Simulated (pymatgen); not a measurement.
# X-ray and neutron powder patterns of Mg₂PbO₄

Mg₂PbO₄, orthorhombic, space group Pbam (No. 55), a = 5.363 Å, b = 9.773 Å and c = 3.187 Å (computed by DFT). Both patterns were computed from this one structure by kinematic theory, for Co Kα radiation (1.7903 Å) and neutrons of 2.52 Å (nuclear scattering alone). The axis d doesn’t depend on the wavelength, so lines of the same planes stand at the same place.

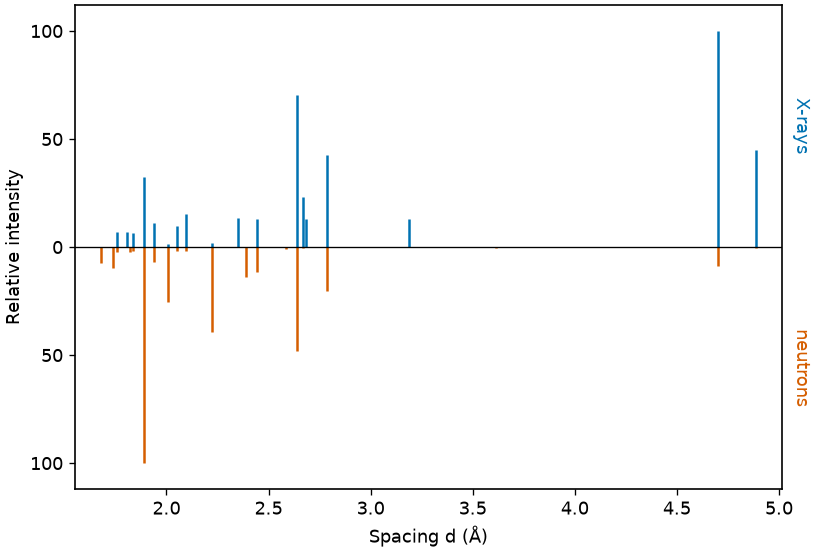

In the range that both cover, (110) (d = 4.702 Å) is the strongest line with X-rays and (221) (d = 1.892 Å) with neutrons. (221) goes from 32 % with X-rays to 100 % with neutrons. (110) goes from 100 % with X-rays to 9 % with neutrons. X-rays scatter from electrons, so Pb with 82 of them outweighs O with 8, and the atoms' scattering falls off towards small d. Neutrons scatter from nuclei, without such a fall-off, and with scattering lengths that have nothing to do with the number of electrons: 9.4 fm for Pb, 5.4 fm for Mg and 5.8 fm for O. The X-ray pattern was computed with B factors of 0.9 to 1.9 Å², the neutron pattern with the atoms at rest. Both patterns are scaled to their strongest line in the range shown; lines under about 1 % are missing. Whether Mg₂PbO₄ takes this structure at room conditions isn't tested here.

Measured cost of the runs behind these results (pymatgen, Mg2PbO4), all on 1 thread of Arm Neoverse V1, shared host:

| run | wall time |
| --- | --- |
| X-ray powder pattern | 1.5 s |
| neutron powder pattern | 1.5 s |
